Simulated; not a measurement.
# Ionising scandium step by step, Sc⁵⁺ to Sc¹³⁺

Wanted: the ionisation ladder of scandium and its errors against NIST. Each value is a difference of total energies (Δ-SCF).

The numbers are computed with a radial shooting solver on a logarithmic mesh, Libxc functionals (scalar-relativistic Kohn-Sham, LDA (Slater exchange, Perdew-Wang correlation), spin-unpolarised, spherical densities, finite nucleus), except any that are marked as measured or tabulated.

### Step 1. The atom as given

- element: scandium (Z = 21)
- charges: 5 to 13
- first configuration: [Ne] 3s2 3p4
- last configuration: [He] 2s2 2p4

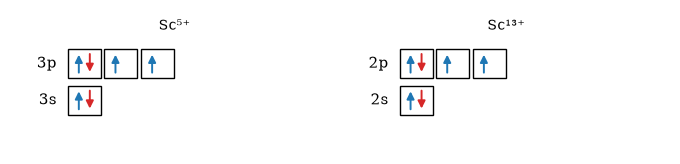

Outer shells as boxes.

### Step 2. Sc⁵⁺, [Ne] 3s2 3p4

The run's settings:

```text
Z 21
configuration [Ne] 3s2 3p4
relativity scalar-relativistic
functional lda,pw
spin unpolarised
nucleus finite rms 3.5459 fm
c 137.035999084
```

### Step 3. Sc⁶⁺, [Ne] 3s2 3p3

Settings, as their differences from step 2:

```diff
@@ -1,3 +1,3 @@
 Z 21
-configuration [Ne] 3s2 3p4
+configuration [Ne] 3s2 3p3 4s0 3d0
 relativity scalar-relativistic
```

### Step 4. Sc⁷⁺, [Ne] 3s2 3p2

The run's settings:

```text
Z 21
configuration [Ne] 3s2 3p2
relativity scalar-relativistic
functional lda,pw
spin unpolarised
nucleus finite rms 3.5459 fm
c 137.035999084
```

### Step 5. Sc⁸⁺, [Ne] 3s2 3p1

Settings, as their differences from step 4:

```diff
@@ -1,3 +1,3 @@
 Z 21
-configuration [Ne] 3s2 3p2
+configuration [Ne] 3s2 3p1 4s0 3d0
 relativity scalar-relativistic
```

### Step 6. Sc⁹⁺, [Ne] 3s2

The run's settings:

```text
Z 21
configuration [Ne] 3s2
relativity scalar-relativistic
functional lda,pw
spin unpolarised
nucleus finite rms 3.5459 fm
c 137.035999084
```

### Step 7. Sc¹⁰⁺, [Ne] 3s1

Settings, as their differences from step 6:

```diff
@@ -1,3 +1,3 @@
 Z 21
-configuration [Ne] 3s2
+configuration [Ne] 3s1 3p0 4s0
 relativity scalar-relativistic
```

### Step 8. Sc¹¹⁺, [Ne]

Settings, as their differences from step 7:

```diff
@@ -1,3 +1,3 @@
 Z 21
-configuration [Ne] 3s1 3p0 4s0
+configuration [Ne]
 relativity scalar-relativistic
```

### Step 9. Sc¹²⁺, [He] 2s2 2p5

Settings, as their differences from step 8:

```diff
@@ -1,3 +1,3 @@
 Z 21
-configuration [Ne]
+configuration [He] 2s2 2p5
 relativity scalar-relativistic
```

### Step 10. Sc¹³⁺, [He] 2s2 2p4

Settings, as their differences from step 9:

```diff
@@ -1,3 +1,3 @@
 Z 21
-configuration [He] 2s2 2p5
+configuration [He] 2s2 2p4 3s0 3p0
 relativity scalar-relativistic
```

**Question.** What will these runs give? Wanted: for each run, species; configuration; Δ-SCF; −ε(HOMO); NIST; error.

As calculated:

| species | configuration | Δ-SCF (eV) | −ε(HOMO) (eV) | NIST (eV) | error (%) |
| --- | --- | --- | --- | --- | --- |
| Sc⁵⁺ | [Ne] 3s2 3p4 | 113.57 | 103.25 | 110.68 (semi-emp.) | +2.6 |
| Sc⁶⁺ | [Ne] 3s2 3p3 | 134.84 | 124.07 | 138.0 (semi-emp.) | -2.3 |
| Sc⁷⁺ | [Ne] 3s2 3p2 | 156.97 | 145.78 | 158.1 (semi-emp.) | -0.7 |
| Sc⁸⁺ | [Ne] 3s2 3p1 | 179.82 | 168.30 | 180.0 (exp.) | -0.1 |
| Sc⁹⁺ | [Ne] 3s2 | 226.59 | 214.80 | 225.18 (semi-emp.) | +0.6 |
| Sc¹⁰⁺ | [Ne] 3s1 | 249.55 | 238.35 | 249.80 (semi-emp.) | -0.1 |
| Sc¹¹⁺ | [Ne] | 688.83 | 652.36 | 687.4 (exp.) | +0.2 |
| Sc¹²⁺ | [He] 2s2 2p5 | 763.73 | 725.92 | 758 (semi-emp.) | +0.8 |

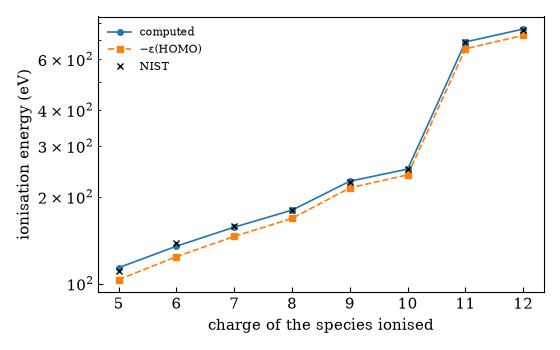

Ionisation energy against charge, on a logarithmic scale.

In words: Reference values: NIST Atomic Spectra Database (exp. measured, semi-emp. semi-empirical, theory a theoretical value adopted there). Per unit of the charge left behind, the cost jumps most at Sc¹¹⁺ ([Ne]): from 249.55 to 688.83 eV. There the highest level belongs to another shell. The Δ-SCF values miss the measured or semi-empirical entries by +0.1 % in the signed mean; the largest miss is +2.6 % (Sc⁵⁺). Minus the highest eigenvalue gives 91 to 96 % of the Δ-SCF value along the ladder. Spin polarisation and multiplet splitting are left out, so open shells lie too high by an amount that depends on their filling.

**Sources of the measured values.**

NIST Atomic Spectra Database reports: ionisation energy of Sc⁸⁺ 180.03 ± 0.12 eV; ionisation energy of Sc¹¹⁺ 687.36 ± 0.12 eV.

Timing: 9 timed runs behind this took 0.05 to 5.6 s of wall time each (median 0.07 s), on one thread (processor not recorded).
